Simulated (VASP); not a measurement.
# Run report: MgVO2F, single-point calculation (part 1 of 2)

The run: single-point calculation of MgVO2F (P1, 5 atoms in the cell). Method and program: Kohn-Sham DFT of a periodic cell, r2SCAN, VASP PAW PBE potentials, minimal, spin-polarised (VASP 6.6.1).

The structure derives from a Materials Project entry. It belongs to a series of runs on one base structure; here: scf = ALGO=Normal IMIX=4 AMIX=0.2 BMIX=1.0 MAXMIX=-45 NELMDL=-5 EDIFF=1e-08 NELM=300 AMIX_MAG=1.6 BMIX_MAG=1.0 empty=6; atoms moved at random by about 0.1 A.

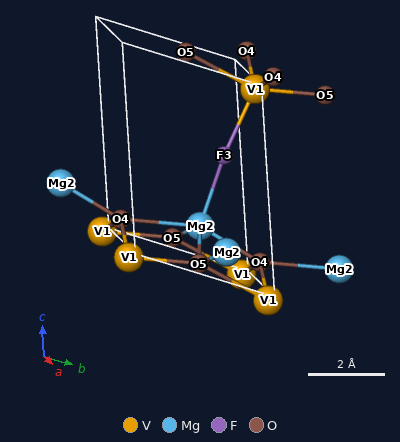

**Figure 1.** The structure as given in the input (ball-and-stick view of the cell of the calculation, seen slightly off an axis; bonded neighbours outside the cell are drawn too; atoms are numbered from 1 in the order of the input).

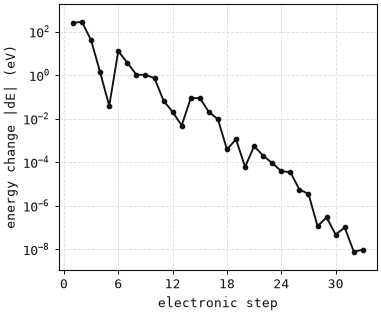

**Figure 2.** Convergence of the self-consistent field: energy change |dE| against the electronic step. It takes 33 electronic steps. The density is held fixed in the first few steps, and dE rises again when its update begins.

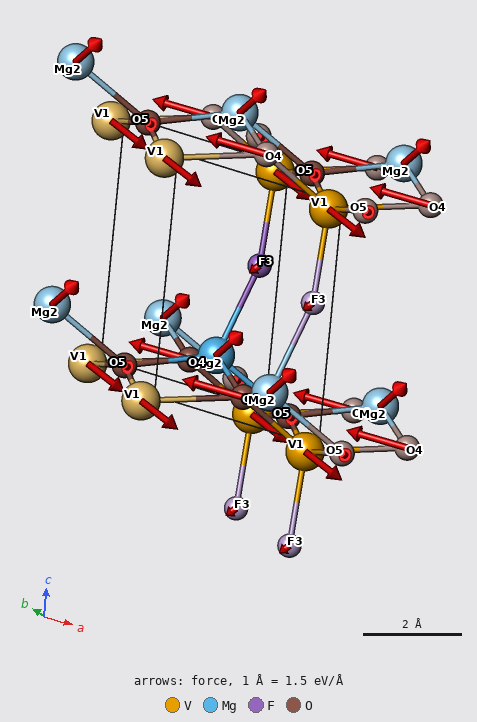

**Figure 3.** Forces on the atoms as red arrows (ball-and-stick view of the cell of the calculation, seen slightly off an axis; neighbours outside the cell are drawn fainter; atoms are numbered from 1 in the order of the input). The largest act on O4 (2.05 eV/Å); Mg2 (1.72 eV/Å); V1 (1.47 eV/Å). The geometry is not a stationary point of this energy.

These pictures come from the run below.

INCAR:
```
PREC = Accurate ; ENCUT = 500
EDIFF = 1E-8 ; ISMEAR = 0
SIGMA = 0.05 ; LREAL = False
LASPH = True ; NELM = 300
ALGO = Normal ; ISIF = 2
LWAVE = False ; LCHARG = False
ISPIN = 2 ; MAGMOM = 2 0 0 0 0
LORBIT = 11 ; LMAXMIX = 4
METAGGA = R2SCAN ; LMIXTAU = True
NBANDS = 19 ; IMIX = 4
AMIX = 0.2 ; BMIX = 1.0
MAXMIX = -45 ; NELMDL = -5
AMIX_MAG = 1.6 ; BMIX_MAG = 1.0
```

KPOINTS:
```
regular mesh
0
Gamma
  5 5 3
```

POSCAR:
```
MgVO2F
1.0
    3.7104319389      0.0000000000      0.0000000000
   -0.0000794527      4.0016113601      0.0000000000
   -1.8306827813     -1.7612726186      5.0949562457
V Mg F O
1 1 1 2
Direct
    0.9120620000      0.9665530000      0.9653850000
    0.5352740000      0.5704910000      0.1900680000
    0.7945210000      0.7318480000      0.5893610000
    0.5236320000     -0.0048580000      0.1044790000
    0.9631180000      0.4682420000      0.0447820000
```

Run as:
```bash
cat potpaw_PBE.64/V/POTCAR potpaw_PBE.64/Mg/POTCAR potpaw_PBE.64/F/POTCAR potpaw_PBE.64/O/POTCAR > POTCAR
mpirun -np 1 vasp_std > vasp.out
```

OSZICAR:
```
N       E                     dE             d eps       ncg     rms          rms(c)
DAV:   1     0.257422407152E+03    0.25742E+03   -0.11494E+04  2888   0.133E+03
DAV:   2    -0.215717354984E+02   -0.27899E+03   -0.26431E+03  3831   0.332E+02
DAV:   3    -0.613631477668E+02   -0.39791E+02   -0.39180E+02  3529   0.155E+02
DAV:   4    -0.627128478383E+02   -0.13497E+01   -0.13424E+01  3686   0.299E+01
DAV:   5    -0.627518978005E+02   -0.39050E-01   -0.39034E-01  3855   0.471E+00    0.269E+01
DAV:   6    -0.498843891082E+02    0.12868E+02   -0.20561E+01  4283   0.394E+01    0.170E+01
DAV:   7    -0.461880674161E+02    0.36963E+01   -0.84516E+00  4063   0.356E+01    0.132E+01
DAV:   8    -0.472482497328E+02   -0.10602E+01   -0.20809E+00  3907   0.169E+01    0.108E+01
DAV:   9    -0.462186112337E+02    0.10296E+01   -0.59649E-01  3610   0.756E+00    0.695E+00
DAV:  10    -0.469503081072E+02   -0.73170E+00   -0.11091E+00  3990   0.100E+01    0.376E+00
DAV:  11    -0.470174161973E+02   -0.67108E-01   -0.37010E-01  4032   0.448E+00    0.297E+00
DAV:  12    -0.469967699637E+02    0.20646E-01   -0.68641E-02  3600   0.242E+00    0.260E+00
DAV:  13    -0.469918811869E+02    0.48888E-02   -0.20523E-01  4207   0.329E+00    0.157E+00
DAV:  14    -0.469045312906E+02    0.87350E-01   -0.14506E-01  3264   0.380E+00    0.900E-01
DAV:  15    -0.469936043897E+02   -0.89073E-01   -0.10036E-01  2896   0.332E+00    0.685E-01
DAV:  16    -0.470140964908E+02   -0.20492E-01   -0.79234E-03  3200   0.939E-01    0.432E-01
DAV:  17    -0.470235902756E+02   -0.94938E-02   -0.12642E-02  3568   0.929E-01    0.259E-01
DAV:  18    -0.470239792836E+02   -0.38901E-03   -0.41554E-03  3784   0.483E-01    0.188E-01
DAV:  19    -0.470251199862E+02   -0.11407E-02   -0.54958E-03  3703   0.498E-01    0.146E-01
DAV:  20    -0.470251807038E+02   -0.60718E-04   -0.16799E-03  4479   0.223E-01    0.128E-01
DAV:  21    -0.470257357104E+02   -0.55501E-03   -0.11172E-03  3823   0.237E-01    0.970E-02
DAV:  22    -0.470259358583E+02   -0.20015E-03   -0.22909E-03  4156   0.260E-01    0.428E-02
DAV:  23    -0.470260271121E+02   -0.91254E-04   -0.19771E-04  3642   0.103E-01    0.284E-02
DAV:  24    -0.470259880184E+02    0.39094E-04   -0.58516E-05  3622   0.775E-02    0.144E-02
DAV:  25    -0.470260230000E+02   -0.34982E-04   -0.12066E-05  3192   0.344E-02    0.896E-03
DAV:  26    -0.470260285715E+02   -0.55714E-05   -0.43132E-06  3868   0.181E-02    0.608E-03
DAV:  27    -0.470260321230E+02   -0.35515E-05   -0.74323E-06  3508   0.214E-02    0.383E-03
DAV:  28    -0.470260322396E+02   -0.11661E-06   -0.12238E-06  3328   0.922E-03    0.260E-03
DAV:  29    -0.470260325352E+02   -0.29565E-06   -0.19478E-06  3802   0.955E-03    0.172E-03
DAV:  30    -0.470260325830E+02   -0.47793E-07   -0.33157E-07  2940   0.545E-03    0.130E-03
DAV:  31    -0.470260326844E+02   -0.10132E-06   -0.13677E-06  3060   0.814E-03    0.662E-04
DAV:  32    -0.470260326922E+02   -0.78626E-08   -0.19050E-07  2996   0.369E-03    0.419E-04
DAV:  33    -0.470260327018E+02   -0.95927E-08   -0.33310E-08  2874   0.180E-03
   1 F= -.47026033E+02 E0= -.47026033E+02  d E =-.405938E-16  mag=     2.0000
```

Parts of OUTCAR:
```
PREC = Accurate
   ENCUT = 500
   EDIFF = 1E-8
   ISMEAR = 0
   LREAL = False
   LASPH = True
   NELM = 300
   ISIF = 2
   ISPIN = 2
   LORBIT = 11
   METAGGA = R2SCAN
   IMIX = 4
   AMIX = 0.2
   NELMDL = -5
   AMIX_MAG = 1.6

 Found     38 irreducible k-points:

 Following reciprocal coordinates:
            Coordinates               Weight
  0.000000  0.000000  0.000000      1.000000
  0.200000  0.000000 -0.000000      2.000000
  0.400000  0.000000  0.000000      2.000000
  0.000000  0.200000  0.000000      2.000000
  0.200000  0.200000  0.000000      2.000000
  0.400000  0.200000  0.000000      2.000000
   k-points           NKPTS =     38   k-points in BZ     NKDIM =     38   number of bands    NBANDS=     19
   number of dos      NEDOS =    301   number of ions     NIONS =      5
   total plane-waves  NPLWV =  35280
   dimension x,y,z NGX =    28 NGY =   30 NGZ =   42
   dimension x,y,z NGXF=    56 NGYF=   60 NGZF=   84
   ions per type =               1   1   1   2
   NGX,Y,Z   is equivalent  to a cutoff of  12.55, 12.46, 12.26 a.u.
   NGXF,Y,Z  is equivalent  to a cutoff of  25.09, 24.93, 24.53 a.u.
 SYSTEM =  unknown system
   PREC   = accura    normal or accurate (medium, high low for compatibility)
   ISTART =      0    job   : 0-new  1-cont  2-samecut
   ICHARG =      2    charge: 1-file 2-atom 10-const
   ISPIN  =      2    spin polarized calculation?
   LNONCOLLINEAR =      F non collinear calculations
   LSORBIT =      F    spin-orbit coupling
   LASPH  =      T    aspherical Exc in radial PAW
   ENCUT  =  500.0 eV  36.75 Ry    6.06 a.u.   6.76  7.30 10.38*2*pi/ulx,y,z
   NELM   =    300;   NELMIN=  2; NELMDL= -5     # of ELM steps
   EDIFF  = 0.1E-07   stopping-criterion for ELM
   LREAL  =      F    real-space projection
   EDIFFG = 0.1E-06   stopping-criterion for IOM
   NSW    =      0    number of steps for IOM
   IBRION =     -1    ionic relax: 0-MD 1-quasi-New 2-CG
   NFREE  =      0    steps in history (QN), initial steepest desc. (CG)
   ISIF   =      2    stress and relaxation
   ISYM   =      2    0-nonsym 1-usesym 2-fastsym
   POTIM  = 0.5000    time-step for ionic-motion
   TEBEG  =    0.0;   TEEND  =   0.0 temperature during run
   PSTRESS=    0.0 pullay stress
   NELECT =      26.0000    total number of electrons
   NUPDOWN=      -1.0000    fix difference up-down
   EMIN   =  10.00;   EMAX   =-10.00  energy-range for DOS
   EFERMI =   0.00;   METHOD = LEGACY
   ISMEAR =     0;   SIGMA  =   0.05  broadening in eV -4-tet -1-fermi 0-gaus
   EFERMI_NEDOS =   21; number of points for ismear=-14 and -15
   IALGO  =     38    algorithm
   IMIX   =      4    mixing-type and parameters
     AMIX     =   0.20;   BMIX     =  1.00
     AMIX_MAG =   1.60;   BMIX_MAG =  1.00
  volume/ion in A,a.u.               =      15.13       102.10
  Fermi-wavevector in a.u.,A,eV,Ry     =   1.146743  2.167030 17.891919  1.315019
  Thomas-Fermi vector in A             =   2.283426
   LORBIT       =     11    0 simple, 1 ext, 2 COOP (PROOUT), +10 PAW based schemes
   METAGGA = R2SCAN    functional components
   LHFCALC =     F    Hartree Fock is set to
   AEXX    =    0.0000 exact exchange contribution
   IVDW    =     0    specifies the selected vdW correction
   LEPSILON=     F    determine dielectric tensor
   LRPA    =     F    only Hartree local field effects (RPA)
 spin polarized calculation
 Gauss-broadening in eV      SIGMA  =   0.05
  energy-cutoff  :      500.00
  volume of cell :       75.65
 maximum number of plane-waves:      1932
   NGX = 13   NGY = 15   NGZ = 21

 number of electron      26.0000006 magnetization       1.9999997

 Free energy of the ion-electron system (eV)
  ---------------------------------------------------
  ext. energy  EPLUGINS =         0.00000000
  ---------------------------------------------------
  free energy    TOTEN  =       -47.02603270 eV

  energy without entropy =      -47.02603270  energy(sigma->0) =      -47.02603270

 E-fermi :   1.8137     XC(G=0):  -9.0201     alpha+bet : -7.8034

 val. band max:        1.5381662014   @ k =   0.0000   0.4000   0.0000
 cond. band min:       2.1978841081   @ k =   0.4000   0.0000   0.0000
 fundamental gap:      0.6597179068
 Fermi energy:         1.8136602309

 spin component 1

 k-point     1 :       0.0000    0.0000    0.0000
  band No.  band energies     occupation
      1     -23.6568      1.00000
      2     -18.7733      1.00000
      3     -17.7182      1.00000
      4      -5.2309      1.00000
      5      -4.3958      1.00000
      6      -4.3076      1.00000
      7      -3.7717      1.00000
      8      -3.5965      1.00000
      9      -3.3976      1.00000
     10      -2.2484      1.00000
     11      -1.9571      1.00000
     12      -1.5395      1.00000
     13       0.7228      1.00000
     14       1.3872      1.00000
     15       3.0206      0.00000
     16       3.7564      0.00000
     17       4.0497      0.00000
     18       4.2763      0.00000
     19       9.5038      0.00000

 k-point     2 :       0.2000    0.0000   -0.0000
  band No.  band energies     occupation
      1     -23.6502      1.00000
      2     -18.6350      1.00000
      3     -17.7609      1.00000
      4      -5.2098      1.00000
      5      -4.4446      1.00000
      6      -4.2745      1.00000
      7      -3.7223      1.00000
      8      -3.6715      1.00000
      9      -3.2641      1.00000
     10      -2.5956      1.00000
     11      -1.9840      1.00000
     12      -1.8276      1.00000
     13       1.0616      1.00000
     14       1.3371      1.00000
     15       2.5045      0.00000
     16       3.6367      0.00000
     17       4.1154      0.00000
     18       4.8956      0.00000
     19       9.5107      0.00000

 k-point     3 :       0.4000    0.0000    0.0000
  band No.  band energies     occupation
      1     -23.6399      1.00000
      2     -18.3310      1.00000
      3     -17.9090      1.00000
      4      -5.1810      1.00000
      5      -4.5196      1.00000
      6      -4.0892      1.00000
      7      -3.8916      1.00000
      8      -3.5915      1.00000
      9      -3.0977      1.00000
     10      -2.7808      1.00000
     11      -2.5615      1.00000
     12      -2.0129      1.00000
     13       1.0576      1.00000
     14       1.4076      1.00000
     15       2.1979      0.00000
     16       3.3390      0.00000
     17       3.9940      0.00000
     18       6.6355      0.00000
     19       9.1367      0.00000
```

Run time: the r2SCAN single point behind this (5 atoms in its input) needed 7.2 min of wall time on one MPI rank of Intel Xeon Platinum 8559C (Emerald Rapids). The host was shared with other jobs.
